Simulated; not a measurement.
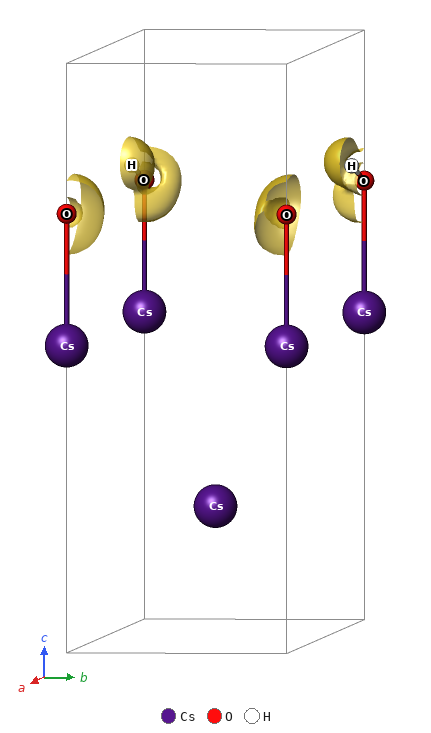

Cs2HO (slab). Isosurface of the ELF at 0.75 (yellow), seen slightly off an axis. Core shells and regions of very low density are left out. Sticks mark near contacts.

Not relaxed (largest force 1.1 eV/Å); spin-polarised.

All numbers below come from an electronic-structure code, DFT PBE, scalar-relativistic, plane waves, PAW.

In a PAW calculation such maps are meaningful between the atoms, not at the nuclei.

```cif
data_structure
_symmetry_space_group_name_H-M 'P 1'
_symmetry_Int_Tables_number 1
_cell_length_a 5.3318
_cell_length_b 5.3318
_cell_length_c 22.3534
_cell_angle_alpha 90.000
_cell_angle_beta 90.000
_cell_angle_gamma 109.471
_cell_volume 599.13
loop_
_atom_site_label
_atom_site_type_symbol
_atom_site_fract_x
_atom_site_fract_y
_atom_site_fract_z
_atom_site_occupancy
Cs1 Cs 0.50000 0.50000 0.17894 1
Cs2 Cs 0.00000 0.00000 0.37370 1
O1 O 0.00000 0.00000 0.51864 1
H1 H 0.16243 0.00000 0.54101 1
```

Where are the electrons localised?

Answer. The surface consists of one joined region spread over several atoms (H, O), in which their bonds and any lone pairs are merged, counted in one cell of 4 atoms. Counts are for one cell; the picture repeats the cell along the surface. Along the contacts the grid gives the following. O–H (1.00 Å): the ELF climbs to about 1 towards the hydrogen, as it does in any bond to H: an ordinary covalent bond to hydrogen. Cs–O (3.24 Å): the ELF is about 0.05 at the midpoint (no localised pair shows between them).

Does the calculation make it a metal, or give it a gap?

Answer. It is metallic or semimetallic at this level of theory: no gap opens.

Timing: the PBE single point behind this (4 atoms in its input) took 79 s (wall time) on one thread of Arm Neoverse V1, with a peak memory of 0.72 GiB. Command: `dft run input.yaml --threads 1 --pin off --max-ram 3072MiB --backend cpu --events-out ev --progress --plain --runs-dir out`. The host was shared, and the program was a development build.
